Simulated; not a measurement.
## Run report: ZnSe, geometry relaxation (part 1 of 2)

ZnSe (F-43m, 2 atoms in the cell), computed with DFT, PBE, plane waves, PAW, no spin polarisation.

The structure derives from an entry of the Crystallography Open Database.

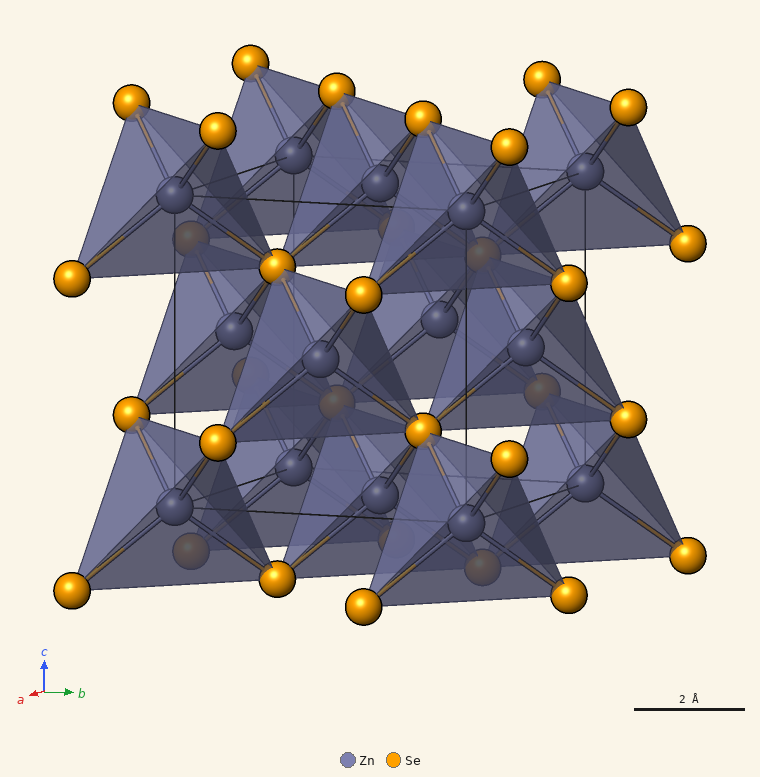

*The input geometry (polyhedral view of the cell 4 times as large as that of the calculation, set on its symmetry axes, seen slightly off an axis; polyhedra are completed across the faces of the cell).*

Results in brief

```json
{"quantity": "outcome", "value": "converged"}
{"quantity": "space group (tolerance 0.01 Å)", "value": "F-43m (216)"}
{"quantity": "electrons treated", "value": "28"}
{"quantity": "free energy", "value": "−8789.5079 eV"}
{"quantity": "Fermi energy", "value": "5.507 eV"}
{"quantity": "gap on the k-point mesh", "value": "1.38 eV"}
{"quantity": "pressure", "value": "−3.00 GPa"}
{"quantity": "final volume", "value": "50.06 Å³"}
{"quantity": "largest force (length of the vector) at the end", "value": "under 0.001 eV/Å"}
{"quantity": "final cell", "value": "a = 4.136 Å, b = 4.136 Å, c = 4.136 Å, α = 60.01°, β = 60.01°, γ = 60.01°"}
{"quantity": "hardware", "value": "1 thread of Arm Neoverse V1, 24 GiB of memory available, shared host"}
{"quantity": "wall time", "value": "27 s"}
{"quantity": "peak memory", "value": "0.37 GiB"}
```

Notes

Settings chosen away from the usual ones: kpoints.mp_grid.shift set to [0.5, 0.5, 0.5]. Warnings of the run: the k-point mesh lowers the symmetry that the run can use.

The input
```yaml
crystal:
  lattice:
    - [0.0, 2.8663043623, 2.8663043623]
    - [2.8663043623, 0.0, 2.8663043623]
    - [2.8663043623, 2.8663043623, 0.0]
  atoms:
    - { symbol: Zn, position: [0.0, 0.0, 0.0] }
    - { symbol: Se, position: [0.75, 0.75, 0.75] }
basis:
  ecutwfc: 420
kpoints:
  mp_grid: { grid: [8, 8, 8], shift: [0.5, 0.5, 0.5] }
hamiltonian:
  xc: pbe
scf:
  occupations: { method: fixed }
output:
  forces: true
  eigenvalues: true
  stress: true
relax:
  adjacent_minimum: "off"
  f_tol: 0.001
  max_steps: 60
  cell: { stress_tol: 0.02, p_target: -3.0 }
```

Launch command:
```bash
dft run input.yaml --threads 1 --pin off --max-ram 3072MiB --backend cpu --events-out ev --progress --plain --runs-dir out
```

The program's output
```
Warning: crystal.symmetry: narrowed to the stabiliser of the k-point mesh — unitary ops 24 → 6; excluded 18 operations that carry a point of the 8×8×8 mesh (shift [0.5, 0.5, 0.5]) off the mesh (the run samples exactly the mesh kpoints.mp_grid names, as under crystal.symmetry.detect: false, and its converged state has the mesh's symmetry, not the crystal's; ε∞, the Born charges and the force constants of a linear response (`dielectric:` by the response, `phonons.method: dfpt`) are averaged over those of the crystal's operations that the state keeps within a tolerance, where `mesh_tensors`, `unaveraged_element` or `gamma_mean_max_change_ev_ang2` stands beside them; a row that `dielectric.field_direction` solves alone is averaged likewise, with nothing beside; a Γ-centred mesh of equal divisions is mapped onto itself by every operation and keeps the whole group, as does a half-shifted one under kpoints.further_shifts: images)
Engine: dft, aarch64-unknown-linux-gnu
Pseudopotentials: kind: paw
Pseudopotential: Zn, paw, valence charge 12, recommended cutoff 420 eV (normal), Zn.paw
Pseudopotential: Se, paw, valence charge 16, recommended cutoff 420 eV (normal), Se.paw
Functional definition: PBE
  parameter kappa = 0.804
  parameter beta = 0.06672455060314922
  exchange = pbe_x(kappa = kappa, mu = beta*pi^2/3)
  correlation = pbe_c(beta = beta)
Crystal: 2 atoms, lattice volume = 47.097 Å³
Basis set: ecut = 420 eV, 941 PW (Γ), exchange–correlation on 60×60×60 points (8 copies of the dense FFT grid, shifted against one another)
Bands: 18, of which v1, the nominal top of the filled ones, is band 14 counted from 1 (13 counted from 0)
Symmetry: 6 space group operations
k-points: 60 of 512 (time reversal used)
Non-local potential: Zn, projectors of the file, l = 0: 2, l = 1: 2, l = 2: 3, l = 3: 1
Non-local potential: Se, projectors of the file, l = 0: 2, l = 1: 2, l = 2: 3, l = 3: 1
PAW form: soft (Blöchl's): semilocal exchange-correlation on the pseudo side does not see the compensation charge
PAW one-centre angular grid: Zn, 590 points (default); XC on 64 Gauss nodes
PAW one-centre angular grid: Se, 590 points (default); XC on 64 Gauss nodes
Initial density: superposition of atomic densities (neutral atoms: chi_scale 0, normalization atom), corrected by the library's trained network
Initial wavefunctions: pseudopotential atomic-orbital guess
Functional: x = pbe(κ = 0.804, μ = 0.2195149727645171), c = pbe(β = 0.06672455060314922)
SCF iter   1: F=—  HF=-8789.537377 eV  |F-HF|=—  |Δ(HF+E_count)|=         —  Δρ=8.33e-4  dr2=5.52e-4  ethr=1.77e-3  ⟨swp⟩=5.0  Hψ=4905  notcnv=0  defer=113
preconditioner: auto → none  [insulator: Δε(μ)=1.597 eV  Ē_g=11.750 eV  n_scr=14 (ndim 8)  ℏωp=23.0 eV  f_vac=0.132  ε∞_Penn≈4.8]
SCF iter   2: F=—  HF=-8789.537137 eV  |F-HF|=—  |Δ(HF+E_count)|=   2.40e-4  Δρ=4.32e-4  dr2=4.59e-5  ethr=1.97e-6  ⟨swp⟩=2.1  Hψ=2000  notcnv=0  defer=118
SCF iter   3: F=—  HF=-8789.537156 eV  |F-HF|=—  |Δ(HF+E_count)|=   1.83e-5  Δρ=1.89e-4  dr2=1.17e-5  ethr=1.64e-7  ⟨swp⟩=2.0  Hψ=1599  notcnv=0  defer=99
SCF iter   4: F=—  HF=-8789.537159 eV  |F-HF|=—  |Δ(HF+E_count)|=   3.06e-6  Δρ=8.10e-5  dr2=1.42e-6  ethr=4.17e-8  ⟨swp⟩=2.0  Hψ=1560  notcnv=0  defer=99
iter 5 did not close the SCF: its close was put off for the readings that it lacked (scf_convergence_deferred on its scf_iter line)
SCF iter   5: F=-8789.537164 eV  HF=-8789.537164 eV  |F-HF|=1.14e-7  |Δ(HF+E_count)|=   5.26e-6  Δρ=9.52e-6  dr2=2.69e-8  ethr=5.07e-9  ⟨swp⟩=2.0  Hψ=1620  notcnv=0  defer=111
SCF iter   6: F=-8789.537164 eV  HF=-8789.537164 eV  |F-HF|=3.86e-9  |Δ(HF+E_count)|=   1.30e-7  Δρ=2.46e-6  dr2=1.67e-9  ethr=9.60e-11  ⟨swp⟩=4.9  Hψ=4870  notcnv=0
SCF 1 converged in 6 iterations: F = -8789.537164 eV  dr2 = 1.67e-9
  greatest PAW one-centre occupation: 1.000 electrons in one spin orbital (limit 2), on the Se atom at site 1 (counted from 0), in its partial waves of l = 2
relax step   1: F+E_penalty+E_count = -8789.53716400 eV  Δ(F+E_penalty+E_count) = +0.000e0 eV  max|allowed force component| = 1.625e-5 eV/Å  Δτ_max = 0.0000 Å  P = +0.008 GPa  Ω = 47.097 Å³  (6 SCF iters, dr2 threshold 1.00e-7 eV, accepted)
Crystal: 2 atoms, lattice volume = 49.029 Å³
Initial density: handed on by an earlier stage of this run
Initial wavefunctions: those handed on with the density
iter 1 solved again at ethr=3.66e-6 eV; its pass at ethr=3.10e-3 eV (dr2=1.03e-3 eV) is discarded
SCF iter   1: F=—  HF=-8789.523804 eV  |F-HF|=—  |Δ(HF+E_count)|=         —  Δρ=1.22e-3  dr2=1.01e-3  ethr=3.66e-6  ⟨swp⟩=2.8  Hψ=6635  notcnv=0  defer=118
preconditioner: auto → none  [insulator: Δε(μ)=1.465 eV  Ē_g=11.536 eV  n_scr=14 (ndim 8)  ℏωp=22.5 eV  f_vac=0.146  ε∞_Penn≈4.8]
SCF iter   2: F=—  HF=-8789.523662 eV  |F-HF|=—  |Δ(HF+E_count)|=   1.43e-4  Δρ=8.58e-4  dr2=2.12e-4  ethr=3.60e-6  ⟨swp⟩=2.0  Hψ=1681  notcnv=0  defer=118
SCF iter   3: F=—  HF=-8789.523667 eV  |F-HF|=—  |Δ(HF+E_count)|=   5.10e-6  Δρ=2.84e-4  dr2=4.74e-5  ethr=7.56e-7  ⟨swp⟩=2.0  Hψ=1676  notcnv=0  defer=116
SCF iter   4: F=—  HF=-8789.523660 eV  |F-HF|=—  |Δ(HF+E_count)|=   6.43e-6  Δρ=1.19e-4  dr2=3.49e-6  ethr=1.69e-7  ⟨swp⟩=2.0  Hψ=1590  notcnv=0  defer=59
SCF iter   5: F=-8789.523661 eV  HF=-8789.523661 eV  |F-HF|=3.73e-8  |Δ(HF+E_count)|=   6.13e-7  Δρ=1.74e-5  dr2=1.70e-7  ethr=7.14e-10  ⟨swp⟩=6.4  Hψ=6623  notcnv=0
SCF 2 converged in 5 iterations: F = -8789.523661 eV  dr2 = 1.70e-7
relax step   2: F+E_penalty+E_count = -8789.52366078 eV  Δ(F+E_penalty+E_count) = +1.350e-2 eV  max|allowed force component| = 1.358e-4 eV/Å  Δτ_max = 0.0001 Å  P = -2.070 GPa  Ω = 49.029 Å³  energy of the carried Pulay correction = -5.999e-4 eV  (5 SCF iters, dr2 threshold 2.00e-7 eV, accepted)
Crystal: 2 atoms, lattice volume = 49.946 Å³
iter 1 solved again at ethr=8.04e-7 eV; its pass at ethr=3.10e-3 eV (dr2=2.25e-4 eV) is discarded
SCF iter   1: F=—  HF=-8789.509151 eV  |F-HF|=—  |Δ(HF+E_count)|=         —  Δρ=5.54e-4  dr2=2.18e-4  ethr=8.04e-7  ⟨swp⟩=2.6  Hψ=6348  notcnv=0  defer=117
preconditioner: auto → none  [insulator: Δε(μ)=1.396 eV  Ē_g=11.462 eV  n_scr=14 (ndim 8)  ℏωp=22.3 eV  f_vac=0.146  ε∞_Penn≈4.8]
SCF iter   2: F=—  HF=-8789.509120 eV  |F-HF|=—  |Δ(HF+E_count)|=   3.04e-5  Δρ=4.06e-4  dr2=4.71e-5  ethr=7.79e-7  ⟨swp⟩=2.0  Hψ=1682  notcnv=0  defer=118
SCF iter   3: F=—  HF=-8789.509121 eV  |F-HF|=—  |Δ(HF+E_count)|=   5.92e-7  Δρ=1.41e-4  dr2=1.16e-5  ethr=1.68e-7  ⟨swp⟩=2.0  Hψ=1560  notcnv=0  defer=17
SCF iter   4: F=—  HF=-8789.509119 eV  |F-HF|=—  |Δ(HF+E_count)|=   1.86e-6  Δρ=5.08e-5  dr2=6.69e-7  ethr=4.15e-8  ⟨swp⟩=2.0  Hψ=1567  notcnv=0  defer=3
SCF iter   5: F=-8789.509119 eV  HF=-8789.509119 eV  |F-HF|=5.38e-9  |Δ(HF+E_count)|=   2.43e-7  Δρ=8.21e-6  dr2=3.63e-8  ethr=7.14e-10  ⟨swp⟩=7.3  Hψ=5802  notcnv=0
SCF 3 converged in 5 iterations: F = -8789.509119 eV  dr2 = 3.63e-8
relax step   3: F+E_penalty+E_count = -8789.50911916 eV  Δ(F+E_penalty+E_count) = +1.454e-2 eV  max|allowed force component| = 7.402e-5 eV/Å  Δτ_max = 0.0000 Å  P = -2.901 GPa  Ω = 49.946 Å³  energy of the carried Pulay correction = -8.763e-4 eV  (5 SCF iters, dr2 threshold 2.00e-7 eV, accepted)
Crystal: 2 atoms, lattice volume = 50.057 Å³
iter 1 solved again at ethr=1.33e-8 eV; its pass at ethr=3.10e-3 eV (dr2=3.74e-6 eV) is discarded
SCF iter   1: F=—  HF=-8789.507040 eV  |F-HF|=—  |Δ(HF+E_count)|=         —  Δρ=6.46e-5  dr2=2.94e-6  ethr=1.33e-8  ⟨swp⟩=3.4  Hψ=6140  notcnv=0  defer=11
preconditioner: auto → none  [insulator: Δε(μ)=1.385 eV  Ē_g=11.461 eV  n_scr=14 (ndim 8)  ℏωp=22.3 eV  f_vac=0.146  ε∞_Penn≈4.8]
SCF iter   2: F=—  HF=-8789.507040 eV  |F-HF|=—  |Δ(HF+E_count)|=   2.82e-7  Δρ=5.09e-5  dr2=7.21e-7  ethr=1.05e-8  ⟨swp⟩=2.0  Hψ=1560  notcnv=0  defer=14
SCF iter   3: F=—  HF=-8789.507040 eV  |F-HF|=—  |Δ(HF+E_count)|=   6.20e-8  Δρ=1.69e-5  dr2=1.70e-7  ethr=2.57e-9  ⟨swp⟩=2.0  Hψ=1560  notcnv=0  defer=24
SCF iter   4: F=-8789.507040 eV  HF=-8789.507040 eV  |F-HF|=9.60e-10  |Δ(HF+E_count)|=   1.18e-8  Δρ=5.64e-6  dr2=8.68e-9  ethr=8.78e-11  ⟨swp⟩=5.8  Hψ=6257  notcnv=0
SCF 4 converged in 4 iterations: F = -8789.507040 eV  dr2 = 8.68e-9
relax step   4: F+E_penalty+E_count = -8789.50703976 eV  Δ(F+E_penalty+E_count) = +2.079e-3 eV  max|allowed force component| = 2.733e-5 eV/Å  Δτ_max = 0.0000 Å  P = -2.996 GPa  Ω = 50.057 Å³  energy of the carried Pulay correction = -9.095e-4 eV  (4 SCF iters, dr2 threshold 2.46e-8 eV, accepted)
Initial wavefunctions: pseudopotential atomic-orbital guess (no wavefunctions were taken with the density)
iter 1 solved again at ethr=1.04e-7 eV; its pass at ethr=3.10e-3 eV (dr2=2.91e-5 eV) is discarded
```
